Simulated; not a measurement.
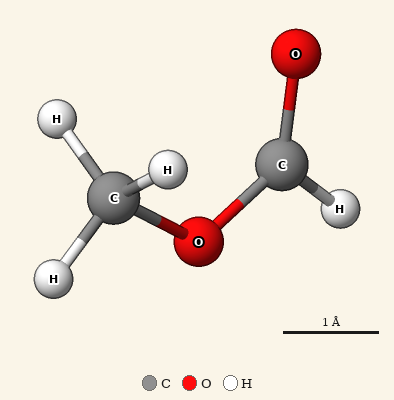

Fig. 1: The input geometry (ball-and-stick view, seen at a tilt). Bond lengths as drawn: C–H 1.09 Å and C–O 1.23 to 1.44 Å.

# Run report: C2H4O2, single-point calculation

The run: single-point calculation of C2H4O2. Method and program: RKS BLYP-D4/def2-TZVPPD.

The geometry is one partner of a complex, in the basis of both. The input adds 1 ghost centres (basis functions without nuclei or electrons, not drawn) at the places of a partner molecule, so the energy is that in the basis of the pair. The geometry comes from this level: PBE0-D4/def2-TZVP.

### Input file
```yaml
crystal:
  periodic: [false, false, false]
  atoms:
    - {symbol: C, position_ang: [-0.418394, -0.188791, 1.234373]}
    - {symbol: O, position_ang: [0.842213, -0.299763, 0.539047]}
    - {symbol: C, position_ang: [0.887632, -0.027604, -0.714234]}
    - {symbol: O, position_ang: [-0.067203, 0.328272, -1.396723]}
    - {symbol: H, position_ang: [-1.141041, -0.874307, 0.794019]}
    - {symbol: H, position_ang: [-0.200797, -0.466085, 2.260680]}
    - {symbol: H, position_ang: [-0.777618, 0.837862, 1.179557]}
    - {symbol: H, position_ang: [1.895436, -0.149284, -1.123320]}
basis:
  gaussian:
    orbitals: "def2-TZVPPD.json"
    ghost_atoms:
      - {symbol: Li, position_ang: [-1.020225, 0.839702, -2.773400]}
hamiltonian: {xc: {name: BLYP}, dispersion: d4}
```

Machine: 4 threads of AMD EPYC, 23 GiB of memory available, shared host.

Launch command:
```bash
dft run in.yaml --threads 4 --pin off --events-out ev --progress --plain --max-ram 9574MiB
```

### Log
```
Functional definition: BLYP
  name "BLYP"
  cite "Becke, Phys. Rev. A 38, 3098 (1988) doi:10.1103/PhysRevA.38.3098"
  cite "Lee, Yang & Parr, Phys. Rev. B 37, 785 (1988) doi:10.1103/PhysRevB.37.785"
  parameter beta = 0.0042
  parameter a = 0.04918
  parameter b = 0.132
  parameter c = 0.2533
  parameter d = 0.349
  exchange = b88_x(beta = beta)
  correlation = lyp_c(a = a, b = b, c = c, d = d)
1058 factors; their error is unknown
mean field evaluation 1: about -6225.1549 eV, gradient 7.0e1 eV
mean field evaluation 2: about -6185.3757 eV, gradient 1.5e2 eV
mean field evaluation 4: about -6233.8482 eV, gradient 1.7e1 eV
mean field evaluation 8: about -6234.3412 eV, gradient 9.8e-2 eV
mean field evaluation 16: about -6234.3129 eV, gradient 8.7e-5 eV
mean field -6234.31289112 eV, -229.1067729796 hartree, gradient 1.4e-5 eV, S^2 0.000000; 0 other end points of the search recorded, 0 dependent functions left out
reference -6234.31324993 eV, -229.1067861656 hartree; 16, 16 occupied and 228, 228 virtual orbitals, 1058 factors
Total energy: -6234.55402290 eV, -229.1156344091 hartree
```

### Summary

```json
{"quantity": "outcome", "value": "converged"}
{"quantity": "total energy", "value": "−6234.5540 eV"}
{"quantity": "mean-field energy", "value": "−6234.3132 eV"}
{"quantity": "dispersion energy", "value": "−0.2408 eV"}
{"quantity": "SCF solution under orbital rotations", "value": "stable"}
{"quantity": "wall time", "value": "1.6 s (CPU time 5.3 s)"}
{"quantity": "peak memory", "value": "0.51 GiB"}
```
